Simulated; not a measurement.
# RuSi (singlet): PBE, r2SCAN, PBE0, B3LYP, wB97M-V, B2PLYP, RPA-PBE over vertical spin and charge gaps, def2-TZVPP

How well do these functionals follow the top wave-function level for RuSi (singlet) over vertical spin and charge gaps?

Method: def2-TZVPP, all electrons in the functionals, frozen cores in the correlation of double hybrids and RPA; program: unnamed code, Gaussian basis.

The runs, in order: PBE, r2SCAN, PBE0, B3LYP, wB97M-V, B2PLYP, RPA-PBE, at charge 0, singlet; charge 0, triplet; charge 1, doublet.

6 further runs of the same task are left out: 2 for a known fault of the program, 4 set aside as unsound or not needed.

## 1. The geometry

The geometry is a PBE0/def2-TZVP stationary point (not a proven minimum). No spin-orbit coupling is included. Elements past krypton take def2 core potentials.

2 atoms, charge 0, spin multiplicity 1.

Atoms are counted from 1 here; the program's logs count them from 0.

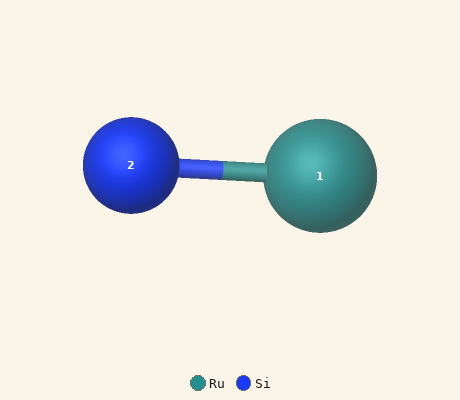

The geometry (ruthenium teal, silicon blue); atoms are numbered from 1 in the order of the file.

Coordinates:

```xyz
2
RuSi
Ru    0.0000    0.0000    0.0000
Si    0.0000    0.0000    2.0320
```

No dispersion term is added; wB97M-V holds VV10 nonlocal correlation. B3LYP takes the VWN-RPA correlation.

The geometry shown and the zero of energy belong to the point charge 0, singlet. The yardstick, UCCSD(T), and other wave-function levels (R restricted, U unrestricted, valence and pair active spaces) come from earlier runs.

## 2. PBE, charge 0, singlet

in.yaml

```yaml
crystal:
  periodic: [false, false, false]
  atoms:
    - {symbol: Ru, position_ang: [0.000000, 0.000000, 0.000000]}
    - {symbol: Si, position_ang: [0.000000, 0.000000, 2.032000]}
basis:
  gaussian: {orbitals: def2-TZVPP}
magnetization: {spin_polarized: true, initial_magnetization: 0}
hamiltonian: {xc: {name: PBE}}
output: {orbitals: {seedname: orbitals}}
```

Launch:

```
dft run in.yaml --threads 1 --pin off --events-out ev --progress --plain --max-ram 4096MiB --backend cpu
```

Output:

```text
Functional definition: PBE
  name "PBE"
  cite "Perdew, Burke & Ernzerhof, Phys. Rev. Lett. 77, 3865 (1996) doi:10.1103/PhysRevLett.77.3865"
  parent pbe
  parameter kappa = 0.804
  parameter beta = 0.06672455060314922
  exchange = pbe_x(kappa = kappa, mu = beta*pi^2/3)
  correlation = pbe_c(beta = beta)
617 factors; their error is unknown
mean field evaluation 1: about -10428.0055 eV, gradient 7.8e1 eV
mean field evaluation 2: about -10068.1652 eV, gradient 1.8e2 eV
mean field evaluation 4: about -10404.1990 eV, gradient 9.7e1 eV
mean field evaluation 8: about -10447.7236 eV, gradient 3.5e1 eV
mean field evaluation 16: about -10453.5906 eV, gradient 9.3e0 eV
mean field evaluation 32: about -10450.2754 eV, gradient 2.2e1 eV
mean field evaluation 64: about -10454.3972 eV, gradient 3.3e-4 eV
mean field evaluation 96: about -10454.5405 eV, gradient 3.9e-6 eV
mean field evaluation 128: about -10453.4655 eV, gradient 6.0e0 eV
mean field -10454.54051291 eV, -384.1972775073 hartree, gradient 1.0e-5 eV, S^2 0.954792; 6 other end points of the search recorded, 0 dependent functions left out
reference -10454.54054431 eV, -384.1972786611 hartree; 15, 15 occupied and 83, 83 virtual orbitals, 617 factors
Total energy: -10454.54054431 eV, -384.1972786611 hartree
```

Wall time 18 s (1 thread of AMD EPYC 7R13, shared host).

From the report: ⟨S²⟩ of the determinant 0.955 (pure singlet: 0.00). The determinant is far from a pure spin state, so its energy mixes those of several spin states (harmless only where they are near-degenerate, as at dissociation).

## 3. PBE, charge 0, triplet

in.yaml: that of step 2 with these lines changed.

```diff
@@ -7,3 +7,3 @@
   gaussian: {orbitals: def2-TZVPP}
-magnetization: {spin_polarized: true, initial_magnetization: 0}
+magnetization: {spin_polarized: true, initial_magnetization: 2}
 hamiltonian: {xc: {name: PBE}}
```

Launch:

```
dft run in.yaml --threads 2 --pin off --events-out ev --progress --plain --max-ram 24576MiB --backend cuda --devices 0, --max-vram 18GiB
```

Output, shortened:

```text
Functional definition: PBE
  name "PBE"
  cite "Perdew, Burke & Ernzerhof, Phys. Rev. Lett. 77, 3865 (1996) doi:10.1103/PhysRevLett.77.3865"
  parent pbe
[...]
617 factors; their error is unknown
[...]
mean field -10454.81846265 eV, -384.2074919717 hartree, gradient 1.4e-5 eV, S^2 2.042246; 7 other end points of the search recorded, 0 dependent functions left out
reference -10454.81849670 eV, -384.2074932234 hartree; 16, 14 occupied and 82, 84 virtual orbitals, 617 factors
Total energy: -10454.81849670 eV, -384.2074932234 hartree
```

It took 18 s on 1 × H100 (card shared with other runs) with 2 threads of AMD EPYC 7R13, shared host; peak host memory 0.78 GiB.

From the report: ⟨S²⟩ of the determinant 2.042 (pure triplet: 2.00).

From charge 0, singlet: -26.8 kJ/mol.

## 4. PBE, charge 1, doublet

in.yaml: that of step 3 with these lines changed.

```diff
@@ -7,3 +7,4 @@
   gaussian: {orbitals: def2-TZVPP}
-magnetization: {spin_polarized: true, initial_magnetization: 2}
+total_charge: 1
+magnetization: {spin_polarized: true, initial_magnetization: 1}
 hamiltonian: {xc: {name: PBE}}
```

Launched as before.

Output, shortened:

```text
Functional definition: PBE
  name "PBE"
  cite "Perdew, Burke & Ernzerhof, Phys. Rev. Lett. 77, 3865 (1996) doi:10.1103/PhysRevLett.77.3865"
  parent pbe
[...]
617 factors; their error is unknown
[...]
mean field -10447.51620795 eV, -383.9391390613 hartree, gradient 8.8e-6 eV, S^2 0.853594; 15 other end points of the search recorded, 0 dependent functions left out
reference -10447.51624088 eV, -383.9391402713 hartree; 15, 14 occupied and 83, 84 virtual orbitals, 617 factors
Total energy: -10447.51624088 eV, -383.9391402713 hartree
```

It took 9.5 s on 1 × H100 (card shared with other runs) with 2 threads of AMD EPYC 7R13, shared host; peak host memory 0.78 GiB.

From the report: ⟨S²⟩ of the determinant 0.854 (pure doublet: 0.75).

From charge 0, singlet: +677.7 kJ/mol.

## 5. r2SCAN, charge 0, singlet

in.yaml

```yaml
crystal:
  periodic: [false, false, false]
  atoms:
    - {symbol: Ru, position_ang: [0.000000, 0.000000, 0.000000]}
    - {symbol: Si, position_ang: [0.000000, 0.000000, 2.032000]}
basis:
  gaussian: {orbitals: def2-TZVPP}
magnetization: {spin_polarized: true, initial_magnetization: 0}
hamiltonian: {xc: {name: r2SCAN}}
```

Launch:

```
dft run in.yaml --threads 1 --pin off --events-out ev --progress --plain --max-ram 4096MiB --backend cpu
```

Output, shortened:

```text
Functional definition: r2SCAN
  name "r2SCAN"
  cite "Furness, Kaplan, Ning, Perdew & Sun, J. Phys. Chem. Lett. 11, 8208 (2020) doi:10.1021/acs.jpclett.0c02405"
  cite "Furness, Kaplan, Ning, Perdew & Sun, J. Phys. Chem. Lett. 11, 9248 (2020) doi:10.1021/acs.jpclett.0c03077"
  parent r2scan
[...]
617 factors; their error is unknown
[...]
mean field -10457.74437283 eV, -384.3150171876 hartree, gradient 1.0e-5 eV, S^2 0.982876; 17 other end points of the search recorded, 0 dependent functions left out
reference -10457.74439059 eV, -384.3150178406 hartree; 15, 15 occupied and 83, 83 virtual orbitals, 617 factors
Total energy: -10457.74439059 eV, -384.3150178406 hartree
```

Wall time 61 s (1 thread of AMD EPYC 7R13, shared host); peak memory 0.28 GiB.

From the report: ⟨S²⟩ of the determinant 0.983 (pure singlet: 0.00). The determinant is far from a pure spin state, so its energy mixes those of several spin states (harmless only where they are near-degenerate, as at dissociation).

## 6. r2SCAN, charge 0, triplet

in.yaml: that of step 5 with these lines changed.

```diff
@@ -7,3 +7,3 @@
   gaussian: {orbitals: def2-TZVPP}
-magnetization: {spin_polarized: true, initial_magnetization: 0}
+magnetization: {spin_polarized: true, initial_magnetization: 2}
 hamiltonian: {xc: {name: r2SCAN}}
```

Launch:

```
dft run in.yaml --threads 2 --pin off --events-out ev --progress --plain --max-ram 24576MiB --backend cuda --devices 0, --max-vram 18GiB
```

Output, shortened:

```text
Functional definition: r2SCAN
  name "r2SCAN"
  cite "Furness, Kaplan, Ning, Perdew & Sun, J. Phys. Chem. Lett. 11, 8208 (2020) doi:10.1021/acs.jpclett.0c02405"
  cite "Furness, Kaplan, Ning, Perdew & Sun, J. Phys. Chem. Lett. 11, 9248 (2020) doi:10.1021/acs.jpclett.0c03077"
  parent r2scan
[...]
617 factors; their error is unknown
[...]
mean field -10458.14348480 eV, -384.3296842821 hartree, gradient 1.8e-5 eV, S^2 2.108075; 12 other end points of the search recorded, 0 dependent functions left out
reference -10458.14350160 eV, -384.3296848994 hartree; 16, 14 occupied and 82, 84 virtual orbitals, 617 factors
Total energy: -10458.14350160 eV, -384.3296848994 hartree
```

Wall time 11 s (1 × H100 (card shared with other runs) with 2 threads of AMD EPYC 7R13, shared host); peak host memory 0.81 GiB.

From the report: ⟨S²⟩ of the determinant 2.108 (pure triplet: 2.00).

From charge 0, singlet: -38.5 kJ/mol.

## 7. r2SCAN, charge 1, doublet

in.yaml: that of step 6 with these lines changed.

```diff
@@ -7,3 +7,4 @@
   gaussian: {orbitals: def2-TZVPP}
-magnetization: {spin_polarized: true, initial_magnetization: 2}
+total_charge: 1
+magnetization: {spin_polarized: true, initial_magnetization: 1}
 hamiltonian: {xc: {name: r2SCAN}}
```

Same command.

Output, shortened:

```text
Functional definition: r2SCAN
  name "r2SCAN"
  cite "Furness, Kaplan, Ning, Perdew & Sun, J. Phys. Chem. Lett. 11, 8208 (2020) doi:10.1021/acs.jpclett.0c02405"
  cite "Furness, Kaplan, Ning, Perdew & Sun, J. Phys. Chem. Lett. 11, 9248 (2020) doi:10.1021/acs.jpclett.0c03077"
  parent r2scan
[...]
617 factors; their error is unknown
[...]
mean field -10450.84286809 eV, -384.0613915665 hartree, gradient 1.4e-5 eV, S^2 1.114319; 18 other end points of the search recorded, 0 dependent functions left out
reference -10450.84288106 eV, -384.0613920430 hartree; 15, 14 occupied and 83, 84 virtual orbitals, 617 factors
Total energy: -10450.84288106 eV, -384.0613920430 hartree
```

Wall time 24 s (1 × H100 (card shared with other runs) with 2 threads of AMD EPYC 7R13, shared host); peak host memory 0.82 GiB.

From the report: ⟨S²⟩ of the determinant 1.114 (pure doublet: 0.75).

From charge 0, singlet: +665.9 kJ/mol.

## 8. PBE0, charge 0, singlet

in.yaml

```yaml
crystal:
  periodic: [false, false, false]
  atoms:
    - {symbol: Ru, position_ang: [0.000000, 0.000000, 0.000000]}
    - {symbol: Si, position_ang: [0.000000, 0.000000, 2.032000]}
basis:
  gaussian: {orbitals: def2-TZVPP}
magnetization: {spin_polarized: true, initial_magnetization: 0}
hamiltonian: {xc: {name: PBE0}}
output: {orbitals: {seedname: orbitals}}
```

Launch:

```
dft run in.yaml --threads 1 --pin off --events-out ev --progress --plain --max-ram 4096MiB --backend cpu
```

Output, shortened:

```text
Functional definition: PBE0
  name "PBE0"
  cite "Adamo & Barone, J. Chem. Phys. 110, 6158 (1999) doi:10.1063/1.478522"
  cite "Perdew, Burke & Ernzerhof, Phys. Rev. Lett. 77, 3865 (1996) doi:10.1103/PhysRevLett.77.3865"
  parent pbe
[...]
672 factors; their error is unknown
[...]
mean field -10453.58744364 eV, -384.1622528575 hartree, gradient 5.4e-6 eV, S^2 1.139767; 14 other end points of the search recorded, 0 dependent functions left out
reference -10453.58746926 eV, -384.1622537994 hartree; 15, 15 occupied and 83, 83 virtual orbitals, 672 factors
Total energy: -10453.58746926 eV, -384.1622537994 hartree
```

It took 29 s on 1 thread of AMD EPYC 7R13, shared host; peak memory 0.28 GiB.

From the report: ⟨S²⟩ of the determinant 1.140 (pure singlet: 0.00). The determinant is far from a pure spin state, so its energy mixes those of several spin states (harmless only where they are near-degenerate, as at dissociation).

## 9. PBE0, charge 0, triplet

in.yaml: that of step 8 with these lines changed.

```diff
@@ -7,3 +7,3 @@
   gaussian: {orbitals: def2-TZVPP}
-magnetization: {spin_polarized: true, initial_magnetization: 0}
+magnetization: {spin_polarized: true, initial_magnetization: 2}
 hamiltonian: {xc: {name: PBE0}}
```

Launch:

```
dft run in.yaml --threads 2 --pin off --events-out ev --progress --plain --max-ram 24576MiB --backend cuda --devices 0, --max-vram 18GiB
```

Output:

```text
Functional definition: PBE0
  name "PBE0"
  cite "Adamo & Barone, J. Chem. Phys. 110, 6158 (1999) doi:10.1063/1.478522"
  cite "Perdew, Burke & Ernzerhof, Phys. Rev. Lett. 77, 3865 (1996) doi:10.1103/PhysRevLett.77.3865"
  parent pbe
  parameter a = 0.25
  parameter kappa = 0.804
  parameter beta = 0.06672455060314922
  exchange = (1 - a)*pbe_x(kappa = kappa, mu = beta*pi^2/3) + a*exact_x
  correlation = pbe_c(beta = beta)
672 factors; their error is unknown
mean field evaluation 1: about -10441.3320 eV, gradient 5.3e1 eV
mean field evaluation 2: about -10170.5316 eV, gradient 1.6e2 eV
mean field evaluation 4: about -10451.3490 eV, gradient 2.5e1 eV
mean field evaluation 8: about -10453.9681 eV, gradient 9.1e-1 eV
mean field evaluation 16: about -10454.0074 eV, gradient 9.7e-3 eV
mean field evaluation 32: about -10453.8161 eV, gradient 7.9e-1 eV
mean field -10454.00740541 eV, -384.1776861681 hartree, gradient 2.9e-5 eV, S^2 2.113162; 6 other end points of the search recorded, 0 dependent functions left out
reference -10454.00743108 eV, -384.1776871113 hartree; 16, 14 occupied and 82, 84 virtual orbitals, 672 factors
Total energy: -10454.00743108 eV, -384.1776871113 hartree
```

It took 6 s on 1 × H100 (card shared with other runs) with 2 threads of AMD EPYC 7R13, shared host; peak host memory 0.79 GiB.

From the report: ⟨S²⟩ of the determinant 2.113 (pure triplet: 2.00).

From charge 0, singlet: -40.5 kJ/mol.

## 10. PBE0, charge 1, doublet

in.yaml: that of step 9 with these lines changed.

```diff
@@ -7,3 +7,4 @@
   gaussian: {orbitals: def2-TZVPP}
-magnetization: {spin_polarized: true, initial_magnetization: 2}
+total_charge: 1
+magnetization: {spin_polarized: true, initial_magnetization: 1}
 hamiltonian: {xc: {name: PBE0}}
```

Same command.

Output:

```text
Functional definition: PBE0
  name "PBE0"
  cite "Adamo & Barone, J. Chem. Phys. 110, 6158 (1999) doi:10.1063/1.478522"
  cite "Perdew, Burke & Ernzerhof, Phys. Rev. Lett. 77, 3865 (1996) doi:10.1103/PhysRevLett.77.3865"
  parent pbe
  parameter a = 0.25
  parameter kappa = 0.804
  parameter beta = 0.06672455060314922
  exchange = (1 - a)*pbe_x(kappa = kappa, mu = beta*pi^2/3) + a*exact_x
  correlation = pbe_c(beta = beta)
672 factors; their error is unknown
mean field evaluation 1: about -10401.2933 eV, gradient 9.8e1 eV
mean field evaluation 2: about -10010.5033 eV, gradient 2.1e2 eV
mean field evaluation 4: about -10376.5455 eV, gradient 1.1e2 eV
mean field evaluation 8: about -10445.9284 eV, gradient 1.9e0 eV
mean field evaluation 16: about -10446.0075 eV, gradient 1.0e-1 eV
mean field evaluation 32: about -10446.8810 eV, gradient 2.7e-4 eV
mean field -10446.88100493 eV, -383.9157957810 hartree, gradient 1.0e-5 eV, S^2 0.945308; 5 other end points of the search recorded, 0 dependent functions left out
reference -10446.88102916 eV, -383.9157966712 hartree; 15, 14 occupied and 83, 84 virtual orbitals, 672 factors
Total energy: -10446.88102916 eV, -383.9157966712 hartree
```

It took 8 s on 1 × H100 (card shared with other runs) with 2 threads of AMD EPYC 7R13, shared host; peak host memory 0.8 GiB.

From the report: ⟨S²⟩ of the determinant 0.945 (pure doublet: 0.75).

From charge 0, singlet: +647.1 kJ/mol.

## 11. B3LYP, charge 0, singlet

in.yaml

```yaml
crystal:
  periodic: [false, false, false]
  atoms:
    - {symbol: Ru, position_ang: [0.000000, 0.000000, 0.000000]}
    - {symbol: Si, position_ang: [0.000000, 0.000000, 2.032000]}
basis:
  gaussian: {orbitals: def2-TZVPP}
magnetization: {spin_polarized: true, initial_magnetization: 0}
hamiltonian: {xc: {name: B3LYP}}
```

Launch:

```
dft run in.yaml --threads 1 --pin off --events-out ev --progress --plain --max-ram 4096MiB --backend cpu
```

Output, shortened:

```text
Functional definition: B3LYP
  name "B3LYP"
  cite "Stephens, Devlin, Chabalowski & Frisch, J. Phys. Chem. 98, 11623 (1994) doi:10.1021/j100096a001"
  cite "Becke, Phys. Rev. A 38, 3098 (1988) doi:10.1103/PhysRevA.38.3098"
  cite "Lee, Yang & Parr, Phys. Rev. B 37, 785 (1988) doi:10.1103/PhysRevB.37.785"
  cite "Vosko, Wilk & Nusair, Can. J. Phys. 58, 1200 (1980) doi:10.1139/p80-159"
[...]
657 factors; their error is unknown
[...]
mean field -10458.83543471 eV, -384.3551129721 hartree, gradient 9.4e-6 eV, S^2 1.060312; 11 other end points of the search recorded, 0 dependent functions left out
reference -10458.83560855 eV, -384.3551193609 hartree; 15, 15 occupied and 83, 83 virtual orbitals, 657 factors
Total energy: -10458.83560855 eV, -384.3551193609 hartree
```

It took 23 s on 1 thread of AMD EPYC 7R13, shared host; peak memory 0.27 GiB.

From the report: ⟨S²⟩ of the determinant 1.060 (pure singlet: 0.00). The determinant is far from a pure spin state, so its energy mixes those of several spin states (harmless only where they are near-degenerate, as at dissociation).

## 12. B3LYP, charge 0, triplet

in.yaml: that of step 11 with these lines changed.

```diff
@@ -7,3 +7,3 @@
   gaussian: {orbitals: def2-TZVPP}
-magnetization: {spin_polarized: true, initial_magnetization: 0}
+magnetization: {spin_polarized: true, initial_magnetization: 2}
 hamiltonian: {xc: {name: B3LYP}}
```

Launch:

```
dft run in.yaml --threads 2 --pin off --events-out ev --progress --plain --max-ram 24576MiB --backend cuda --devices 0, --max-vram 18GiB
```

Output, shortened:

```text
Functional definition: B3LYP
  name "B3LYP"
  cite "Stephens, Devlin, Chabalowski & Frisch, J. Phys. Chem. 98, 11623 (1994) doi:10.1021/j100096a001"
  cite "Becke, Phys. Rev. A 38, 3098 (1988) doi:10.1103/PhysRevA.38.3098"
  cite "Lee, Yang & Parr, Phys. Rev. B 37, 785 (1988) doi:10.1103/PhysRevB.37.785"
  cite "Vosko, Wilk & Nusair, Can. J. Phys. 58, 1200 (1980) doi:10.1139/p80-159"
[...]
657 factors; their error is unknown
[...]
mean field -10459.18169701 eV, -384.3678378773 hartree, gradient 2.6e-5 eV, S^2 2.065083; 5 other end points of the search recorded, 0 dependent functions left out
reference -10459.18187267 eV, -384.3678443324 hartree; 16, 14 occupied and 82, 84 virtual orbitals, 657 factors
Total energy: -10459.18187267 eV, -384.3678443324 hartree
```

Run time: 6.5 s. Hardware: 1 × H100 (card shared with other runs) with 2 threads of AMD EPYC 7R13, shared host; peak host memory 0.79 GiB.

From the report: ⟨S²⟩ of the determinant 2.065 (pure triplet: 2.00).

From charge 0, singlet: -33.4 kJ/mol.

## 13. B3LYP, charge 1, doublet

in.yaml: that of step 12 with these lines changed.

```diff
@@ -7,3 +7,4 @@
   gaussian: {orbitals: def2-TZVPP}
-magnetization: {spin_polarized: true, initial_magnetization: 2}
+total_charge: 1
+magnetization: {spin_polarized: true, initial_magnetization: 1}
 hamiltonian: {xc: {name: B3LYP}}
```

The command is unchanged.

Output, shortened:

```text
Functional definition: B3LYP
  name "B3LYP"
  cite "Stephens, Devlin, Chabalowski & Frisch, J. Phys. Chem. 98, 11623 (1994) doi:10.1021/j100096a001"
  cite "Becke, Phys. Rev. A 38, 3098 (1988) doi:10.1103/PhysRevA.38.3098"
  cite "Lee, Yang & Parr, Phys. Rev. B 37, 785 (1988) doi:10.1103/PhysRevB.37.785"
  cite "Vosko, Wilk & Nusair, Can. J. Phys. 58, 1200 (1980) doi:10.1139/p80-159"
[...]
657 factors; their error is unknown
[...]
mean field -10452.00507144 eV, -384.1041017521 hartree, gradient 3.4e-6 eV, S^2 0.867077; 5 other end points of the search recorded, 0 dependent functions left out
reference -10452.00526141 eV, -384.1041087331 hartree; 15, 14 occupied and 83, 84 virtual orbitals, 657 factors
Total energy: -10452.00526141 eV, -384.1041087331 hartree
```

It took 6 s on 1 × H100 (card shared with other runs) with 2 threads of AMD EPYC 7R13, shared host; peak host memory 0.79 GiB.

From the report: ⟨S²⟩ of the determinant 0.867 (pure doublet: 0.75).

From charge 0, singlet: +659.0 kJ/mol.

## 14. wB97M-V, charge 0, singlet

in.yaml

```yaml
crystal:
  periodic: [false, false, false]
  atoms:
    - {symbol: Ru, position_ang: [0.000000, 0.000000, 0.000000]}
    - {symbol: Si, position_ang: [0.000000, 0.000000, 2.032000]}
basis:
  gaussian: {orbitals: def2-TZVPP}
magnetization: {spin_polarized: true, initial_magnetization: 0}
hamiltonian: {xc: {name: wB97M-V}}
output: {orbitals: {seedname: orbitals}}
```

Launch:

```
dft run in.yaml --threads 1 --pin off --events-out ev --progress --plain --max-ram 4096MiB --backend cpu
```

Output, shortened:

```text
Functional definition: wB97M-V
  name "wB97M-V"
  cite "Mardirossian & Head-Gordon, J. Chem. Phys. 144, 214110 (2016) doi:10.1063/1.4952647"
  cite "Becke, J. Chem. Phys. 107, 8554 (1997) doi:10.1063/1.475007"
  cite "Vydrov & Van Voorhis, J. Chem. Phys. 133, 244103 (2010) doi:10.1063/1.3521275"
  # Of w^i u^j: cxij and so on, Table III.
[...]
  gx(w, u) = 1 - cx + cx01*u + cx10*w
  gss(w, u) = css00 + css04*u^4 + css10*w + css20*w^2 + css43*w^4*u^3
  gos(w, u) = cos00 + cos10*w + (cos20 + cos21*u)*w^2 + (cos60 + cos61*u)*w^6
[...]
      + integral(e_c_pw_mod_opposite_spin*gos(b97_w_opposite, b97_u_opposite)) + vv10(b, c)
648 factors; their error is unknown
113 factors; integrals over basis functions are off by at most 1.3e-4 eV
[...]
mean field -10454.21974419 eV, -384.1854894742 hartree, gradient 1.1e-5 eV, S^2 1.138839; 17 other end points of the search recorded, 0 dependent functions left out
reference -10454.21977909 eV, -384.1854907570 hartree; 15, 15 occupied and 83, 83 virtual orbitals, 648 factors
Total energy: -10454.21977909 eV, -384.1854907570 hartree
```

Wall time 2.1 min (1 thread of AMD EPYC 7R13, shared host); peak memory 0.42 GiB.

From the report: ⟨S²⟩ of the determinant 1.139 (pure singlet: 0.00). The determinant is far from a pure spin state, so its energy mixes those of several spin states (harmless only where they are near-degenerate, as at dissociation).

(Part 1 of 2 ends here.)
